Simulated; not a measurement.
# Ga17SiN18 (charge +1): geometry relaxation (part 3 of 3)

The same run, continued: Ga17SiN18 (defect cell, 36 atoms in the cell, total charge +1); DFT PBE, scalar-relativistic, plane waves, PAW, no spin polarisation; cutoff 420 eV, 2×2×2 k-mesh, Gaussian smearing of 0.01 eV. The structure derives from a Materials Project entry. It belongs to a series of runs on one base structure; here: Si on a Ga site (b), charge +1, atoms relaxed at the host's cell.

## Output, continued
```
--- Relaxed structure (4 steps of the walk, 4 accepted, 0 SCFs on fresh bases) ---
  F+E_penalty+E_count = -71887.22213261 eV   max|allowed force component| = 2.212e-2 eV/Å
  atoms:
    - { symbol: Si, position: [0.9443428918078256, 0.27902280622861486, 0.27773258474151585] }
    - { symbol: Ga, position: [0.27823338956058263, 0.9461767263363732, 0.2747344826474271] }
    - { symbol: Ga, position: [0.9413554236837761, 0.6129008071214725, 0.9448417853199522] }
    - { symbol: Ga, position: [0.6114159158227745, 0.6128205616980462, 0.2748272666737745] }
    - { symbol: Ga, position: [0.2782326059681519, 0.27589888751874103, 0.9448591736843226] }
    - { symbol: Ga, position: [0.9413460526159708, 0.9462137043283031, 0.6116738462740405] }
    - { symbol: Ga, position: [0.6106169926154373, 0.9453033781039406, 0.9440577078891458] }
    - { symbol: Ga, position: [0.27759030931899165, 0.612191296956279, 0.6110438941095137] }
    - { symbol: Ga, position: [0.6113945883251539, 0.275940959128315, 0.6116872139413593] }
    - { symbol: Ga, position: [0.8908513762222996, 0.8908842114894028, 0.22424515927084354] }
    - { symbol: Ga, position: [0.22078771894381252, 0.5555012522084067, 0.22455675873827113] }
    - { symbol: Ga, position: [0.8907244802615997, 0.22542933058448095, 0.8899776556039842] }
    - { symbol: Ga, position: [0.5564705891633251, 0.22548105456521927, 0.22419492157622328] }
    - { symbol: Ga, position: [0.22242463571658377, 0.8892781198750672, 0.8879632866228191] }
    - { symbol: Ga, position: [0.8911864660114786, 0.5555621410017815, 0.5543183718645874] }
    - { symbol: Ga, position: [0.5545699789788843, 0.557115789980142, 0.888048914610665] }
    - { symbol: Ga, position: [0.22074278601398212, 0.22587616569374735, 0.5542339100486228] }
    - { symbol: Ga, position: [0.5544871601819765, 0.8892797209221268, 0.5558357938699768] }
    - { symbol: N, position: [0.8295883206856789, 0.16408631083395422, 0.16300710143263789] }
    - { symbol: N, position: [0.15216420734865638, 0.8186593814507381, 0.1515046895093083] }
    - { symbol: N, position: [0.8180936203296196, 0.4868344884125463, 0.8173761577116964] }
    - { symbol: N, position: [0.4839380432606196, 0.48685150623237206, 0.15155386432851017] }
    - { symbol: N, position: [0.15213536552293266, 0.15281480667406366, 0.817336502598485] }
    - { symbol: N, position: [0.8180372172712812, 0.8187218202206209, 0.48557870269779435] }
    - { symbol: N, position: [0.4854462857645866, 0.8201169705235798, 0.8188521813518912] }
    - { symbol: N, position: [0.15254183934016327, 0.48729644909520275, 0.48595922111011447] }
    - { symbol: N, position: [0.4839336099712927, 0.15280575265306065, 0.48557623129300365] }
    - { symbol: N, position: [0.0837114354318807, 0.11238343341465415, 0.41711933184017147] }
    - { symbol: N, position: [0.4295700915160575, 0.7642284212160912, 0.42936495304084193] }
    - { symbol: N, position: [0.08375692829407093, 0.41836733353918654, 0.11109211302721311] }
    - { symbol: N, position: [0.7776762156179382, 0.4183642425774964, 0.4171979222218404] }
    - { symbol: N, position: [0.4327736926958523, 0.09883983480557182, 0.09765316419298259] }
    - { symbol: N, position: [0.09593006492975809, 0.7642305269394545, 0.7630031811730362] }
    - { symbol: N, position: [0.7641884625209023, 0.7673163891367704, 0.09767508695369409] }
    - { symbol: N, position: [0.42959427166649194, 0.43061114827217273, 0.7630549273586811] }
    - { symbol: N, position: [0.7641926902196103, 0.09886427206200354, 0.7661778409710527] }
```

## Trajectory as extended XYZ (Å, eV, eV/Å), 4 frames, from step=1 to step=4
```
36
Lattice="0.0000 5.5744 -5.2432 4.8276 -2.7872 -5.2432 -4.8276 -2.7872 -5.2432" Properties=species:S:1:pos:R:3:forces:R:3 step=1 energy=-71887.15987
Si    0.0243    3.6913   -7.8456   -0.4686   0.5358  -0.7041
Ga    3.2390   -1.8537   -7.8611   -0.0181   0.0082  -0.0449
Ga   -1.6061    0.9083  -13.1043    0.0625   0.0056  -0.0075
Ga    1.6283    0.9361   -7.8611    0.1155  -0.1204   0.0517
Ga   -3.2298   -1.8537   -7.8611   -0.0316   0.0233   0.0163
Ga    1.6153    0.9083  -13.1043   -0.0496   0.0090  -0.0614
Ga    0.0046   -1.8612  -13.1093    0.0186  -0.0139   0.0365
Ga    0.0046   -1.8612   -7.8699    0.0125  -0.0125   0.0182
Ga   -1.6192    0.9361   -7.8611   -0.0838  -0.0492   0.0371
Ga    3.2188    1.8574  -10.5159    0.0511   0.0042  -0.0275
Ga    1.5966   -0.9421   -5.2452   -0.0580  -0.0110  -0.1252
Ga   -3.2096    1.8574  -10.5159    0.2733   0.1470   0.1015
Ga    0.0046    1.8502   -5.2727    0.0446  -0.1801   0.0713
Ga    0.0046   -3.7129  -10.4833    0.0241   0.0119  -0.0351
Ga    0.0046    1.8749  -10.4883   -0.0172   0.0553  -0.0958
Ga   -1.5990   -0.9354  -10.4833    0.0016  -0.0113  -0.0489
Ga   -1.5874   -0.9421   -5.2452    0.0029  -0.0171  -0.1358
Ga    1.6082   -0.9354  -10.4833   -0.0089  -0.0370  -0.0267
N     0.0563    3.7024   -6.0587   -0.6884   0.0823   0.0230
N     3.2189   -1.8548   -5.8850    0.0410  -0.0756   0.0028
N    -1.5970    0.9262  -11.1282    0.0569   0.0174   0.0315
N     1.6174    0.9193   -5.8850    0.0133  -0.0308   0.0208
N    -3.2098   -1.8548   -5.8850   -0.0205  -0.0299  -0.0445
N     1.6062    0.9262  -11.1281    0.0992  -0.0011   0.0220
N     0.0046   -1.8612  -11.1410   -0.0032   0.0062   0.0389
N     0.0046   -1.8612   -5.9049    0.0066  -0.0241   0.0463
N    -1.6082    0.9193   -5.8850    0.0259   0.0742  -0.0343
N    -1.4985   -0.9975   -3.2420    0.6767  -0.4007   0.6632
N     1.6146   -0.9317   -8.5111   -0.0042   0.0532   0.0073
N     1.4771   -1.0132   -3.2289    0.0673   0.0100   0.2326
N     0.0131    2.0006   -8.4531   -0.1077   0.0020  -0.0150
N     0.0046    1.8658   -3.2984    0.0016  -0.0163  -0.0041
N     0.0046   -3.7203   -8.5112   -0.0581  -0.0232   0.0115
N     3.2322    1.8497   -8.5415   -0.0029  -0.0004  -0.0317
N    -1.6054   -0.9317   -8.5112   -0.0104   0.0070   0.0022
N    -3.2231    1.8497   -8.5415    0.0357   0.0020   0.0075
36
Lattice="0.0000 5.5744 -5.2432 4.8276 -2.7872 -5.2432 -4.8276 -2.7872 -5.2432" Properties=species:S:1:pos:R:3:forces:R:3 step=2 energy=-71887.20043
Si    0.0258    3.6999   -7.8619   -0.4608   0.3390  -0.3268
Ga    3.2388   -1.8529   -7.8626   -0.0033   0.0087  -0.0037
Ga   -1.5978    0.9053  -13.1004   -0.0011   0.0101  -0.0117
Ga    1.6295    0.9338   -7.8588    0.0544  -0.0491   0.0162
Ga   -3.2295   -1.8484   -7.8590    0.0047  -0.0143  -0.0041
Ga    1.6153    0.9072  -13.1076   -0.0135  -0.0176  -0.0023
Ga    0.0063   -1.8626  -13.1074    0.0000   0.0009  -0.0048
Ga    0.0055   -1.8616   -7.8675   -0.0077   0.0119  -0.0095
Ga   -1.6231    0.9343   -7.8604   -0.0076  -0.0057   0.0024
Ga    3.2090    1.8636  -10.5128    0.1348  -0.0775  -0.0876
Ga    1.5974   -0.9436   -5.2436    0.0018   0.0171  -0.0907
Ga   -3.2158    1.8534  -10.5208    0.1646   0.0814   0.0526
Ga    0.0055    1.8486   -5.2742    0.0117  -0.0535   0.0056
Ga    0.0072   -3.7136  -10.4849   -0.0069   0.0017  -0.0212
Ga    0.0062    1.8759  -10.4931   -0.0211  -0.0119  -0.0078
Ga   -1.5981   -0.9364  -10.4844    0.0040  -0.0006  -0.0120
Ga   -1.5869   -0.9429   -5.2381   -0.0140  -0.0019  -0.1366
Ga    1.6094   -0.9375  -10.4842   -0.0016   0.0078  -0.0187
N     0.0236    3.7079   -6.0695   -0.2742   0.0388   0.1518
N     3.2206   -1.8536   -5.8866   -0.0057  -0.0237   0.0230
N    -1.5959    0.9264  -11.1251    0.0105  -0.0048  -0.0102
N     1.6189    0.9166   -5.8832   -0.0053   0.0085   0.0037
N    -3.2079   -1.8570   -5.8845   -0.0161   0.0073  -0.0084
N     1.6074    0.9238  -11.1307    0.0036   0.0198   0.0257
N     0.0056   -1.8620  -11.1393    0.0040  -0.0012   0.0115
N     0.0044   -1.8600   -5.9021    0.0174  -0.0158   0.0359
N    -1.6067    0.9183   -5.8850   -0.0051   0.0102  -0.0019
N    -1.4886   -1.0016   -3.2252    0.4901  -0.2507   0.2921
N     1.6140   -0.9310   -8.5118    0.0090   0.0092   0.0145
N     1.4900   -1.0084   -3.2202   -0.0354  -0.0295   0.0987
N     0.0091    2.0023   -8.4563   -0.0169  -0.0033  -0.0375
N     0.0044    1.8658   -3.2999    0.0090  -0.0197   0.0105
N     0.0054   -3.7198   -8.5125   -0.0061  -0.0191   0.0257
N     3.2331    1.8478   -8.5397   -0.0157   0.0195  -0.0129
N    -1.6041   -0.9320   -8.5118   -0.0130   0.0078   0.0151
N    -3.2237    1.8486   -8.5452    0.0107   0.0020   0.0232
36
Lattice="0.0000 5.5744 -5.2432 4.8276 -2.7872 -5.2432 -4.8276 -2.7872 -5.2432" Properties=species:S:1:pos:R:3:forces:R:3 step=3 energy=-71887.22213
Si    0.0062    3.7123   -7.8705   -0.0050  -0.0054   0.0050
Ga    3.2414   -1.8519   -7.8603    0.0035   0.0012  -0.0041
Ga   -1.6025    0.9057  -13.1032   -0.0093  -0.0149  -0.0052
Ga    1.6317    0.9342   -7.8598    0.0099   0.0121  -0.0116
Ga   -3.2294   -1.8515   -7.8595   -0.0071  -0.0010  -0.0151
Ga    1.6150    0.9053  -13.1039    0.0036  -0.0080   0.0038
Ga    0.0060   -1.8622  -13.1078   -0.0064   0.0056  -0.0150
Ga    0.0055   -1.8620   -7.8691    0.0057  -0.0001  -0.0033
Ga   -1.6208    0.9342   -7.8596   -0.0016   0.0119  -0.0140
Ga    3.2182    1.8579  -10.5177    0.0103  -0.0117   0.0051
Ga    1.5977   -0.9434   -5.2476    0.0068   0.0063  -0.0142
Ga   -3.2081    1.8564  -10.5185    0.0054   0.0030   0.0100
Ga    0.0062    1.8486   -5.2754   -0.0038   0.0010   0.0088
Ga    0.0063   -3.7136  -10.4846   -0.0027  -0.0044  -0.0061
Ga    0.0060    1.8744  -10.4919    0.0037  -0.0112  -0.0015
Ga   -1.5976   -0.9366  -10.4849   -0.0024   0.0045  -0.0055
Ga   -1.5852   -0.9438   -5.2476   -0.0032   0.0089  -0.0126
Ga    1.6097   -0.9369  -10.4843    0.0035   0.0084  -0.0097
N     0.0052    3.7128   -6.0647    0.0055  -0.0043   0.0174
N     3.2207   -1.8558   -5.8846   -0.0065   0.0131   0.0057
N    -1.5957    0.9253  -11.1276    0.0030  -0.0005   0.0028
N     1.6187    0.9183   -5.8846    0.0023  -0.0064   0.0092
N    -3.2080   -1.8559   -5.8843    0.0000   0.0057   0.0081
N     1.6083    0.9247  -11.1278   -0.0179   0.0044   0.0021
N     0.0061   -1.8621  -11.1387    0.0001  -0.0035   0.0094
N     0.0065   -1.8623   -5.9027   -0.0035   0.0018   0.0065
N    -1.6065    0.9183   -5.8845   -0.0038  -0.0123   0.0098
N    -1.4711   -1.0092   -3.2152   -0.0221   0.0133  -0.0031
N     1.6166   -0.9322   -8.5105   -0.0045  -0.0073   0.0002
N     1.4834   -1.0088   -3.2152    0.0208   0.0099   0.0024
N     0.0056    2.0062   -8.4585    0.0017  -0.0199   0.0001
N     0.0057    1.8648   -3.2994    0.0050  -0.0036   0.0057
N     0.0059   -3.7219   -8.5105    0.0038   0.0059  -0.0037
N     3.2327    1.8490   -8.5421    0.0031   0.0017   0.0077
N    -1.6049   -0.9323   -8.5110    0.0019  -0.0027   0.0038
N    -3.2215    1.8489   -8.5424    0.0002  -0.0016   0.0018
36
Lattice="0.0000 5.5744 -5.2432 4.8276 -2.7872 -5.2432 -4.8276 -2.7872 -5.2432" Properties=species:S:1:pos:R:3:forces:R:3 step=4 energy=-71887.22213
Si    0.0062    3.7123   -7.8705   -0.0049  -0.0056   0.0051
Ga    3.2414   -1.8519   -7.8603    0.0035   0.0013  -0.0042
Ga   -1.6025    0.9057  -13.1032   -0.0093  -0.0148  -0.0052
Ga    1.6317    0.9342   -7.8598    0.0098   0.0120  -0.0116
Ga   -3.2294   -1.8515   -7.8595   -0.0072  -0.0011  -0.0152
Ga    1.6150    0.9053  -13.1039    0.0034  -0.0080   0.0038
Ga    0.0060   -1.8622  -13.1078   -0.0064   0.0056  -0.0149
Ga    0.0055   -1.8620   -7.8691    0.0058  -0.0002  -0.0034
Ga   -1.6208    0.9342   -7.8596   -0.0016   0.0120  -0.0140
Ga    3.2182    1.8579  -10.5177    0.0104  -0.0118   0.0050
Ga    1.5977   -0.9434   -5.2476    0.0068   0.0064  -0.0142
Ga   -3.2081    1.8564  -10.5185    0.0054   0.0031   0.0101
Ga    0.0062    1.8486   -5.2754   -0.0038   0.0010   0.0088
Ga    0.0063   -3.7136  -10.4846   -0.0026  -0.0044  -0.0060
Ga    0.0060    1.8744  -10.4919    0.0037  -0.0112  -0.0015
Ga   -1.5976   -0.9366  -10.4849   -0.0023   0.0044  -0.0056
Ga   -1.5852   -0.9438   -5.2476   -0.0032   0.0090  -0.0127
Ga    1.6097   -0.9369  -10.4843    0.0036   0.0084  -0.0097
N     0.0052    3.7128   -6.0647    0.0055  -0.0043   0.0173
N     3.2207   -1.8558   -5.8846   -0.0065   0.0131   0.0055
N    -1.5957    0.9253  -11.1276    0.0030  -0.0004   0.0028
N     1.6187    0.9183   -5.8846    0.0023  -0.0065   0.0092
N    -3.2080   -1.8559   -5.8843    0.0000   0.0057   0.0082
N     1.6083    0.9247  -11.1278   -0.0180   0.0044   0.0018
N     0.0061   -1.8621  -11.1387    0.0001  -0.0035   0.0094
N     0.0065   -1.8623   -5.9027   -0.0035   0.0018   0.0066
N    -1.6065    0.9183   -5.8845   -0.0038  -0.0124   0.0099
N    -1.4711   -1.0092   -3.2152   -0.0221   0.0133  -0.0031
N     1.6166   -0.9322   -8.5105   -0.0044  -0.0074   0.0001
N     1.4834   -1.0088   -3.2152    0.0207   0.0100   0.0023
N     0.0056    2.0062   -8.4585    0.0016  -0.0198   0.0001
N     0.0057    1.8648   -3.2994    0.0049  -0.0037   0.0058
N     0.0059   -3.7219   -8.5105    0.0039   0.0059  -0.0037
N     3.2327    1.8490   -8.5421    0.0032   0.0016   0.0077
N    -1.6049   -0.9323   -8.5110    0.0019  -0.0028   0.0038
N    -3.2215    1.8489   -8.5424    0.0002  -0.0014   0.0019
```

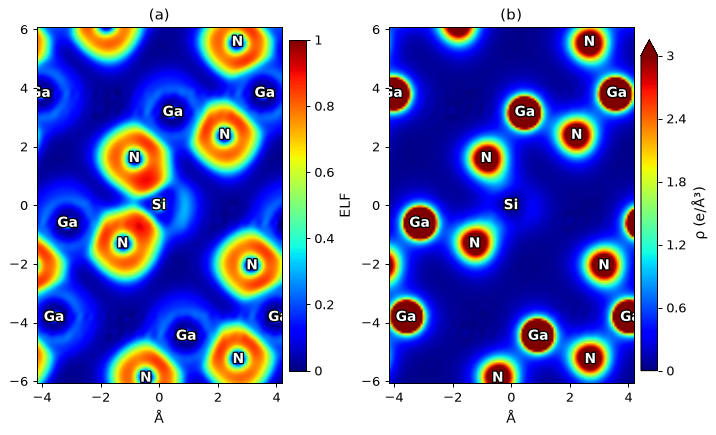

*(a) electron localisation function; (b) valence pseudo-density on the (011̄) plane of the calculation cell.*

The section cuts through Si, Ga and N sites. Si–N (1.81 Å): ρ at the midpoint is about 0.97 e/Å³; the ELF peaks at about 0.90 between the atoms, which marks a shared but strongly polarised pair. Ga–N (1.95 Å): the density is about 0.74 e/Å³ at the midpoint; the ELF is about 0.50 at the midpoint. Ga–N (2.02 Å): the density is about 0.64 e/Å³ at the midpoint; the ELF is about 0.45 at the midpoint. The density dies away to nearly zero in the voids. The plotted fields are those of the smooth pseudo-waves, so they aren't physical inside the PAW spheres.

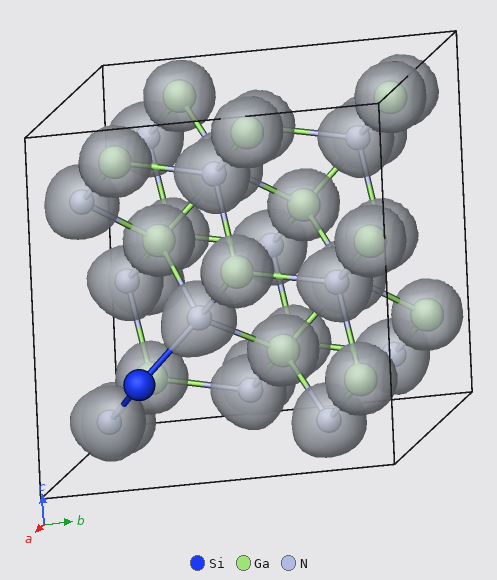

*Isosurface of the valence electron density at 1 e/Å³ (grey), seen slightly off an axis. Sticks mark near contacts. The outline is the calculation cell.*

At this value the density breaks into separate islands; it holds about 70 % of the electrons treated as valence (semicore included). It is pinched off along the Si–N (1.80 Å), Ga–N (1.95 Å) and Ga–N (2.02 Å) contacts. On the grid the lowest density along these lines, outside the cores, is 0.73 e/Å³ (Si–N, 1.80 Å), 0.72 e/Å³ (Ga–N, 1.95 Å) and 0.62 e/Å³ (Ga–N, 2.02 Å).

Cost: the PBE relaxation behind this (36 atoms in its input) took 2.2 min of wall time on 4 threads of AMD EPYC (Zen 3), with a peak memory of 1.8 GiB. Command: `dft run input.yaml --threads 4 --pin off --max-ram 8192MiB --backend cpu --events-out ev --progress --plain --runs-dir out`. The machine was shared with other jobs. The program was a development build.
